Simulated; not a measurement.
# C₂H₆ClF₃MoO₂: single points with varied inputs

Aim: run C₂H₆ClF₃MoO₂ under a spread of inputs, and see what each costs and gives.

Method: the settings change from run to run; program: unnamed code, Gaussian basis.

**1. The relaxed structure**

The geometry comes from an earlier relaxation with PBE0-D4 in a triple-zeta def2 set; it is a stationary point, not always the lowest conformer. Mo takes a core potential in def2 sets; no spin-orbit term is included.

SMILES `C[O][Mo]([F])([F])([F])([Cl])[O]C`, 15 atoms, charge 0, spin multiplicity 1.

Atoms are counted from 1 here; the program's logs count them from 0.

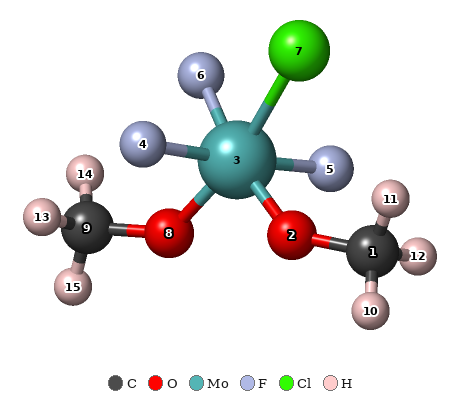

The geometry (carbon dark grey, oxygen red, molybdenum teal, fluorine light blue, chlorine green, hydrogen pink); atoms are numbered from 1 in the order of the file.

**2. SVWN5/def2-SVPD**

This run has high accuracy.

in.yaml reads:

```yaml
crystal:
  periodic: [false, false, false]
  atoms:
    - {symbol: C, position_ang: [-2.273065, 1.211849, 1.076335]}
    - {symbol: O, position_ang: [-1.051214, 0.927749, 0.465825]}
    - {symbol: Mo, position_ang: [0.262522, -0.315288, 0.471106]}
    - {symbol: F, position_ang: [1.695588, 0.872698, 0.548796]}
    - {symbol: F, position_ang: [-1.109165, -1.570520, 0.454400]}
    - {symbol: F, position_ang: [1.384982, -1.787099, 0.658566]}
    - {symbol: Cl, position_ang: [0.272868, -0.224140, 2.785330]}
    - {symbol: O, position_ang: [0.609957, -0.377059, -1.315505]}
    - {symbol: C, position_ang: [1.765634, -0.602882, -2.072308]}
    - {symbol: H, position_ang: [-2.690996, 2.115989, 0.631301]}
    - {symbol: H, position_ang: [-2.099742, 1.357296, 2.147807]}
    - {symbol: H, position_ang: [-2.948173, 0.363839, 0.927225]}
    - {symbol: H, position_ang: [2.483735, 0.196634, -1.863492]}
    - {symbol: H, position_ang: [2.199279, -1.565906, -1.785717]}
    - {symbol: H, position_ang: [1.497779, -0.603149, -3.129661]}
basis:
  gaussian: {orbitals: def2-SVPD}
hamiltonian: {xc: {name: SVWN5}}
accuracy: high
output: {forces: true}
```

Command:

```
$ dft run in.yaml --threads 4 --pin off --events-out ev --progress --plain --max-ram 46080MiB --backend cpu
```

What it wrote:

```text
Functional definition: SVWN5
  name "SVWN5"
  cite "Dirac, Proc. Camb. Phil. Soc. 26, 376 (1930) doi:10.1017/S0305004100016108"
  cite "Slater, Phys. Rev. 81, 385 (1951) doi:10.1103/PhysRev.81.385"
  cite "Vosko, Wilk & Nusair, Can. J. Phys. 58, 1200 (1980) doi:10.1139/p80-159"
  exchange = slater_x
  correlation = vwn5_c
5386 factors; integrals over basis functions are off by at most 4.2e-9 eV
mean field evaluation 1: about -28621.4722 eV, gradient 1.1e2 eV
mean field evaluation 2: about -28298.5106 eV, gradient 3.7e2 eV
mean field evaluation 4: about -28635.2076 eV, gradient 7.0e1 eV
mean field evaluation 8: about -28644.0785 eV, gradient 2.5e0 eV
mean field evaluation 16: about -28644.0944 eV, gradient 5.2e-3 eV
mean field evaluation 32: about -28644.0944 eV, gradient 7.7e-8 eV
mean field -28644.09441619 eV, -1052.6510541305 hartree, gradient 7.9e-8 eV, S^2 0.000000; 0 other end points of the search recorded, 0 dependent functions left out
the calculation of the forces begins
reference -28644.09442244 eV, -1052.6510543602 hartree; 46, 46 occupied and 218, 218 virtual orbitals, 5386 factors
Total energy: -28644.09442244 eV, -1052.6510543602 hartree
Atom 0 at    -2.273065     1.211849     1.076335 Å, force     0.924310    -0.139321    -0.532895 eV/Å
Atom 1 at    -1.051214     0.927749     0.465825 Å, force    -0.707347     0.303335     0.252815 eV/Å
Atom 2 at     0.262522    -0.315288     0.471106 Å, force     0.182097    -0.184487     0.295299 eV/Å
Atom 3 at     1.695588     0.872698     0.548796 Å, force     0.093237     0.024357    -0.062227 eV/Å
Atom 4 at    -1.109165    -1.570520     0.454400 Å, force    -0.119047    -0.013589     0.019362 eV/Å
Atom 5 at     1.384982    -1.787099     0.658566 Å, force     0.108146    -0.065780    -0.070907 eV/Å
Atom 6 at     0.272868    -0.224140     2.785330 Å, force    -0.083229     0.045318     0.013024 eV/Å
Atom 7 at     0.609957    -0.377059    -1.315505 Å, force     0.471547    -0.085491    -0.515883 eV/Å
Atom 8 at     1.765634    -0.602882    -2.072308 Å, force    -0.913503     0.171285     0.487275 eV/Å
Atom 9 at    -2.690996     2.115989     0.631301 Å, force    -0.259592     0.499924    -0.228759 eV/Å
Atom 10 at    -2.099742     1.357296     2.147807 Å, force     0.134978     0.047181     0.637122 eV/Å
Atom 11 at    -2.948173     0.363839     0.927225 Å, force    -0.356470    -0.506401    -0.078682 eV/Å
Atom 12 at     2.483735     0.196634    -1.863492 Å, force     0.398055     0.454698     0.161178 eV/Å
Atom 13 at     2.199279    -1.565906    -1.785717 Å, force     0.243330    -0.548934     0.215623 eV/Å
Atom 14 at     1.497779    -0.603149    -3.129661 Å, force    -0.116510    -0.002093    -0.592345 eV/Å
Dipole moment:    -0.366792     0.433884    -0.688125 e Å
```

It took 19 s on 4 threads of AMD EPYC 7R13, shared host; peak memory 2.4 GiB.

Largest force 1.076 eV/Å, dipole 4.29 D.

**3. CCSD(T)/STO-3G**

This run has relativity set to none, 4 DIIS vectors.

Changes to in.yaml since step 2:

```diff
@@ -19,5 +19,4 @@
 basis:
-  gaussian: {orbitals: def2-SVPD}
-hamiltonian: {xc: {name: SVWN5}}
-accuracy: high
-output: {forces: true}
+  gaussian: {orbitals: STO-3G}
+hamiltonian: {xc: {name: HF}, pseudopotentials: {relativity: none}}
+correlation: {method: ccsd_t, diis_vectors: 4}
```

The command is unchanged.

What it wrote:

```text
Functional definition: HF
  name "HF"
  cite "Fock, Z. Phys. 61, 126 (1930) doi:10.1007/BF01340294"
  parent pbe
  exchange = exact_x
  correlation = 0
1047 factors; integrals over basis functions are off by at most 1.6e-4 eV
mean field evaluation 1: about -133613.8146 eV, gradient 7.0e1 eV
mean field evaluation 2: about -133614.1144 eV, gradient 7.0e1 eV
mean field evaluation 4: about -133630.3861 eV, gradient 3.8e0 eV
mean field evaluation 8: about -133630.4501 eV, gradient 2.7e-1 eV
mean field evaluation 16: about -133603.4777 eV, gradient 1.1e2 eV
mean field -133630.45114217 eV, -4910.8285015016 hartree, gradient 2.0e-6 eV, S^2 0.000000; 0 other end points of the search recorded, 0 dependent functions left out
26 core orbitals not correlated: weight in the atoms' cores, before any rotation towards them, 0.999 or more for the frozen orbitals, at most 0.000 for the correlated occupied ones
reference -133630.45114217 eV, -4910.8285015016 hartree; 34, 34 occupied and 17, 17 virtual orbitals, 1047 factors
second order -14.86319801 eV of doubles, -0.00000000 eV of singles
cycle   1  -12.52370440 eV  change     2.3e0 eV  update   3.6e-1
cycle   2  -14.51404925 eV  change    -2.0e0 eV  update   2.4e-1
cycle   3  -14.67068446 eV  change   -1.6e-1 eV  update   5.2e-2
cycle   4  -14.71403934 eV  change   -4.3e-2 eV  update   1.8e-2
cycle   5  -14.72087449 eV  change   -6.8e-3 eV  update   7.0e-3
cycle   6  -14.72519723 eV  change   -4.3e-3 eV  update   3.3e-3
cycle   7  -14.71966891 eV  change    5.5e-3 eV  update   1.8e-3
cycle   8  -14.71950163 eV  change    1.7e-4 eV  update   9.9e-4
cycle   9  -14.71760310 eV  change    1.9e-3 eV  update   5.7e-4
cycle  10  -14.71783725 eV  change   -2.3e-4 eV  update   3.6e-4
cycle  11  -14.71811359 eV  change   -2.8e-4 eV  update   1.7e-4
cycle  12  -14.71808178 eV  change    3.2e-5 eV  update   1.2e-4
cycle  13  -14.71811014 eV  change   -2.8e-5 eV  update   5.9e-5
perturbative correction -1.88560529 eV, -0.0692947162 hartree
Total energy: -133647.05485760 eV, -4911.4386767892 hartree
```

Run time: 3.1 s. Hardware: 4 threads of AMD EPYC 7R13, shared host; peak memory 0.27 GiB.

T1 0.023.

**4. r2SCANh/def2-mTZVP**

Changes to in.yaml since step 3:

```diff
@@ -19,4 +19,3 @@
 basis:
-  gaussian: {orbitals: STO-3G}
-hamiltonian: {xc: {name: HF}, pseudopotentials: {relativity: none}}
-correlation: {method: ccsd_t, diis_vectors: 4}
+  gaussian: {orbitals: def2-mTZVP}
+hamiltonian: {xc: {name: r2SCANh}}
```

The command is unchanged.

What it wrote:

```text
Functional definition: r2SCANh
  name "r2SCANh"
  cite "Bursch, Neugebauer, Ehlert & Grimme, J. Chem. Phys. 156, 134105 (2022) doi:10.1063/5.0086040"
  cite "Furness, Kaplan, Ning, Perdew & Sun, J. Phys. Chem. Lett. 11, 8208 (2020) doi:10.1021/acs.jpclett.0c02405"
  cite "Furness, Kaplan, Ning, Perdew & Sun, J. Phys. Chem. Lett. 11, 9248 (2020) doi:10.1021/acs.jpclett.0c03077"
  parent r2scan
  parameter a = 0.1
  parameter k0 = 0.174
  parameter k1 = 0.065
  parameter a1 = 4.9479
  exchange = (1 - a)*r2scan_x(k0 = k0, k1 = k1, a1 = a1) + a*exact_x
  correlation = r2scan_c
1889 factors; their error is unknown
mean field evaluation 1: about -28777.1260 eV, gradient 1.1e2 eV
mean field evaluation 2: about -28495.3184 eV, gradient 3.8e2 eV
mean field evaluation 4: about -28790.3662 eV, gradient 6.7e1 eV
mean field evaluation 8: about -28798.1752 eV, gradient 1.7e0 eV
mean field evaluation 16: about -28798.1918 eV, gradient 3.4e-2 eV
mean field -28798.19175784 eV, -1058.3140269852 hartree, gradient 5.6e-5 eV, S^2 0.000000; 0 other end points of the search recorded, 0 dependent functions left out
reference -28798.19177788 eV, -1058.3140277217 hartree; 46, 46 occupied and 170, 170 virtual orbitals, 1889 factors
Total energy: -28798.19177788 eV, -1058.3140277217 hartree
```

Wall time 8 s (4 threads of AMD EPYC 7R13, shared host); peak memory 0.8 GiB.

**5. RPBE/def2-SVPD**

Set apart from the defaults: unrestricted orbitals, density fitting with def2-universal-jkfit, D3(BJ) dispersion.

Changes to in.yaml since step 4:

```diff
@@ -19,3 +19,4 @@
 basis:
-  gaussian: {orbitals: def2-mTZVP}
-hamiltonian: {xc: {name: r2SCANh}}
+  gaussian: {orbitals: def2-SVPD, fitting: {mean_field: def2-universal-jkfit}}
+magnetization: {spin_polarized: true, initial_magnetization: 0}
+hamiltonian: {xc: {name: RPBE}, dispersion: d3bj}
```

Same command.

What it wrote:

```text
Functional definition: RPBE
  name "RPBE"
  cite "Hammer, Hansen & Nørskov, Phys. Rev. B 59, 7413 (1999) doi:10.1103/PhysRevB.59.7413"
  cite "Perdew, Burke & Ernzerhof, Phys. Rev. Lett. 77, 3865 (1996) doi:10.1103/PhysRevLett.77.3865"
  parameter kappa = 0.804
  parameter beta = 0.06672455060314922
  exchange = rpbe_x(kappa = kappa, mu = beta*pi^2/3)
  correlation = pbe_c(beta = beta)
1026 factors; integrals over basis functions are off by at most 2.3e-1 eV
mean field evaluation 1: about -28764.3591 eV, gradient 7.6e1 eV
mean field evaluation 2: about -28447.6016 eV, gradient 2.6e2 eV
mean field evaluation 4: about -28778.3319 eV, gradient 4.6e1 eV
mean field evaluation 8: about -28786.1739 eV, gradient 1.9e0 eV
mean field evaluation 16: about -28786.1926 eV, gradient 2.4e-3 eV
mean field -28786.19262073 eV, -1057.8730668297 hartree, gradient 5.6e-5 eV, S^2 0.000000; 0 other end points of the search recorded, 0 dependent functions left out
reference -28786.19268356 eV, -1057.8730691388 hartree; 46, 46 occupied and 218, 218 virtual orbitals, 1026 factors
Total energy: -28788.61849559 eV, -1057.9622160863 hartree
```

Run time: 7 s. Hardware: 4 threads of AMD EPYC 7R13, shared host; peak memory 0.68 GiB.

⟨S²⟩ 0.000.

**6. B3LYP5/def2-SVP**

Changes to in.yaml since step 5:

```diff
@@ -19,4 +19,4 @@
 basis:
-  gaussian: {orbitals: def2-SVPD, fitting: {mean_field: def2-universal-jkfit}}
-magnetization: {spin_polarized: true, initial_magnetization: 0}
-hamiltonian: {xc: {name: RPBE}, dispersion: d3bj}
+  gaussian: {orbitals: def2-SVP}
+hamiltonian: {xc: {name: B3LYP5}}
+output: {forces: true}
```

Same command.

What it wrote:

```text
Functional definition: B3LYP5
  name "B3LYP5"
  cite "Stephens, Devlin, Chabalowski & Frisch, J. Phys. Chem. 98, 11623 (1994) doi:10.1021/j100096a001"
  cite "Becke, Phys. Rev. A 38, 3098 (1988) doi:10.1103/PhysRevA.38.3098"
  cite "Lee, Yang & Parr, Phys. Rev. B 37, 785 (1988) doi:10.1103/PhysRevB.37.785"
  cite "Vosko, Wilk & Nusair, Can. J. Phys. 58, 1200 (1980) doi:10.1139/p80-159"
  parameter a0 = 0.2
  parameter ax = 0.72
  parameter ac = 0.81
  exchange = (1 - a0 - ax)*slater_x + ax*b88_x + a0*exact_x
  correlation = (1 - ac)*vwn5_c + ac*lyp_c
1722 factors; integrals over basis functions are off by at most 1.5e-3 eV
mean field evaluation 1: about -28757.4962 eV, gradient 9.8e1 eV
mean field evaluation 2: about -28526.5610 eV, gradient 3.2e2 eV
mean field evaluation 4: about -28774.8493 eV, gradient 3.0e1 eV
mean field evaluation 8: about -28776.4380 eV, gradient 1.3e0 eV
mean field evaluation 16: about -28776.7843 eV, gradient 4.9e-3 eV
mean field -28776.78426822 eV, -1057.5273162522 hartree, gradient 2.4e-5 eV, S^2 0.000000; 0 other end points of the search recorded, 0 dependent functions left out
the calculation of the forces begins
reference -28776.78461613 eV, -1057.5273290375 hartree; 46, 46 occupied and 131, 131 virtual orbitals, 1722 factors
Total energy: -28776.78461613 eV, -1057.5273290375 hartree
Atom 0 at    -2.273065     1.211849     1.076335 Å, force     0.039267     0.069954    -0.074205 eV/Å
Atom 1 at    -1.051214     0.927749     0.465825 Å, force    -0.232041     0.318340    -0.089811 eV/Å
Atom 2 at     0.262522    -0.315288     0.471106 Å, force     0.091158    -0.115140     0.139147 eV/Å
Atom 3 at     1.695588     0.872698     0.548796 Å, force     0.300215     0.235220    -0.008647 eV/Å
Atom 4 at    -1.109165    -1.570520     0.454400 Å, force    -0.301508    -0.265262    -0.017279 eV/Å
Atom 5 at     1.384982    -1.787099     0.658566 Å, force     0.276219    -0.303395    -0.006330 eV/Å
Atom 6 at     0.272868    -0.224140     2.785330 Å, force    -0.010766     0.020176     0.563426 eV/Å
Atom 7 at     0.609957    -0.377059    -1.315505 Å, force    -0.035290     0.002064    -0.388505 eV/Å
Atom 8 at     1.765634    -0.602882    -2.072308 Å, force    -0.097325     0.013480    -0.066064 eV/Å
Atom 9 at    -2.690996     2.115989     0.631301 Å, force    -0.167135     0.280595    -0.113014 eV/Å
Atom 10 at    -2.099742     1.357296     2.147807 Å, force     0.028903     0.045254     0.324711 eV/Å
Atom 11 at    -2.948173     0.363839     0.927225 Å, force    -0.227407    -0.239022    -0.038227 eV/Å
Atom 12 at     2.483735     0.196634    -1.863492 Å, force     0.232212     0.227916     0.042743 eV/Å
Atom 13 at     2.199279    -1.565906    -1.785717 Å, force     0.145073    -0.284134     0.076432 eV/Å
Atom 14 at     1.497779    -0.603149    -3.129661 Å, force    -0.041574    -0.006046    -0.344378 eV/Å
Dipole moment:    -0.372333     0.440219    -0.645908 e Å
```

Run time: 4.4 s. Hardware: 4 threads of AMD EPYC 7R13, shared host; peak memory 0.65 GiB.

Largest force 0.564 eV/Å, dipole 4.16 D.

**7. rPW86-PBE/def2-TZVP**

Set apart from the defaults: D3(BJ) with three-body dispersion, the search for lower states set to light.

Changes to in.yaml since step 6:

```diff
@@ -19,4 +19,4 @@
 basis:
-  gaussian: {orbitals: def2-SVP}
-hamiltonian: {xc: {name: B3LYP5}}
-output: {forces: true}
+  gaussian: {orbitals: def2-TZVP}
+hamiltonian: {xc: {name: rPW86-PBE}, dispersion: d3bjatm}
+scf: {lower_state_search: light}
```

Command:

```
$ dft run in.yaml --threads 4 --pin off --events-out ev --progress --plain --max-ram 46080MiB --backend cuda --devices 0, --max-vram 37GiB
```

What it wrote:

```text
Functional definition: rPW86-PBE
  name "rPW86-PBE"
  cite "Murray, Lee & Langreth, J. Chem. Theory Comput. 5, 2754 (2009) doi:10.1021/ct900365q"
  cite "Perdew, Burke & Ernzerhof, Phys. Rev. Lett. 77, 3865 (1996) doi:10.1103/PhysRevLett.77.3865"
  parent pbe
  exchange = rpw86_x
  correlation = pbe_c
1958 factors; their error is unknown
mean field evaluation 1: about -28820.0306 eV, gradient 1.3e2 eV
mean field evaluation 2: about -28443.9575 eV, gradient 4.3e2 eV
mean field evaluation 4: about -28821.7558 eV, gradient 1.2e2 eV
mean field evaluation 8: about -28847.5278 eV, gradient 3.0e0 eV
mean field evaluation 16: about -28847.5111 eV, gradient 4.3e-1 eV
mean field -28847.51138808 eV, -1060.1264899662 hartree, gradient 2.1e-5 eV, S^2 0.000000; 0 other end points of the search recorded, 0 dependent functions left out
reference -28847.51155909 eV, -1060.1264962509 hartree; 46, 46 occupied and 284, 284 virtual orbitals, 1958 factors
Total energy: -28847.93833057 eV, -1060.1421798135 hartree
```

Run time: 2.1 s. Hardware: 1 × H100 (card shared with other runs) with 4 threads of AMD EPYC 7R13, shared host; peak host memory 0.97 GiB.

**8. SVWN5/def2-mTZVP**

This run has multiplicity 3, restricted open-shell orbitals, a grid of angular degree 47, high accuracy.

Changes to in.yaml since step 7:

```diff
@@ -19,4 +19,6 @@
 basis:
-  gaussian: {orbitals: def2-TZVP}
-hamiltonian: {xc: {name: rPW86-PBE}, dispersion: d3bjatm}
-scf: {lower_state_search: light}
+  gaussian: {orbitals: def2-mTZVP, final_grid: {core_spheres: 20, valence_spheres: 16, degree: 47}}
+magnetization: {spin_polarized: false, initial_magnetization: 2}
+hamiltonian: {xc: {name: SVWN5}}
+accuracy: high
+output: {forces: true}
```

Command:

```
$ dft run in.yaml --threads 4 --pin off --events-out ev --progress --plain --max-ram 46080MiB --backend cpu
```

What it wrote:

```text
Functional definition: SVWN5
  name "SVWN5"
  cite "Dirac, Proc. Camb. Phil. Soc. 26, 376 (1930) doi:10.1017/S0305004100016108"
  cite "Slater, Phys. Rev. 81, 385 (1951) doi:10.1103/PhysRev.81.385"
  cite "Vosko, Wilk & Nusair, Can. J. Phys. 58, 1200 (1980) doi:10.1139/p80-159"
  exchange = slater_x
  correlation = vwn5_c
4438 factors; integrals over basis functions are off by at most 6.4e-8 eV
mean field evaluation 1: about -28634.0575 eV, gradient 1.1e2 eV
mean field evaluation 2: about -28634.0486 eV, gradient 1.1e2 eV
mean field evaluation 4: about -28629.6376 eV, gradient 1.2e2 eV
mean field evaluation 8: about -28653.3817 eV, gradient 4.6e1 eV
mean field evaluation 16: about -28659.7883 eV, gradient 7.6e0 eV
mean field evaluation 32: about -28660.0239 eV, gradient 3.4e-7 eV
mean field evaluation 64: about -28659.9854 eV, gradient 9.3e-1 eV
mean field evaluation 96: about -28659.5550 eV, gradient 8.8e0 eV
mean field evaluation 128: about -28659.7502 eV, gradient 6.6e-1 eV
mean field evaluation 160: about -28625.2193 eV, gradient 7.7e1 eV
mean field evaluation 192: about -28658.6095 eV, gradient 1.5e1 eV
mean field evaluation 224: about -28658.3464 eV, gradient 1.1e1 eV
mean field evaluation 256: about -28659.3733 eV, gradient 8.8e-1 eV
mean field -28660.08633144 eV, -1053.2387461763 hartree, gradient 3.8e-8 eV, S^2 2.000000; 20 other end points of the search recorded, 0 dependent functions left out
the calculation of the forces begins
reference -28660.08633834 eV, -1053.2387464296 hartree; 47, 45 occupied and 169, 171 virtual orbitals, 4438 factors
Total energy: -28660.08633834 eV, -1053.2387464296 hartree
Atom 0 at    -2.273065     1.211849     1.076335 Å, force     0.554158    -0.181115    -0.590869 eV/Å
Atom 1 at    -1.051214     0.927749     0.465825 Å, force    -1.236049     1.437629     0.561457 eV/Å
Atom 2 at     0.262522    -0.315288     0.471106 Å, force     0.490216     0.041764     1.776072 eV/Å
Atom 3 at     1.695588     0.872698     0.548796 Å, force     1.261758     1.156801     0.022713 eV/Å
Atom 4 at    -1.109165    -1.570520     0.454400 Å, force    -1.586985    -1.364041    -0.126032 eV/Å
Atom 5 at     1.384982    -1.787099     0.658566 Å, force     0.532015    -0.568774     0.072416 eV/Å
Atom 6 at     0.272868    -0.224140     2.785330 Å, force    -0.159014    -0.001002     1.581706 eV/Å
Atom 7 at     0.609957    -0.377059    -1.315505 Å, force     0.897287    -0.941917    -4.018128 eV/Å
Atom 8 at     1.765634    -0.602882    -2.072308 Å, force    -1.040607     0.542098     0.388510 eV/Å
Atom 9 at    -2.690996     2.115989     0.631301 Å, force    -0.159709     0.317258    -0.068658 eV/Å
Atom 10 at    -2.099742     1.357296     2.147807 Å, force     0.037857     0.026742     0.379811 eV/Å
Atom 11 at    -2.948173     0.363839     0.927225 Å, force    -0.216741    -0.321642     0.015335 eV/Å
Atom 12 at     2.483735     0.196634    -1.863492 Å, force     0.456690     0.203192     0.086521 eV/Å
Atom 13 at     2.199279    -1.565906    -1.785717 Å, force     0.207213    -0.346618     0.262139 eV/Å
Atom 14 at     1.497779    -0.603149    -3.129661 Å, force    -0.038088    -0.000375    -0.342993 eV/Å
Dipole moment:    -0.336491     0.487759    -0.552730 e Å
```

It took 77 s on 4 threads of AMD EPYC 7R13, shared host; peak memory 1.6 GiB.

Largest force 4.223 eV/Å, dipole 3.89 D.

(Continued in part 2 of 2.)
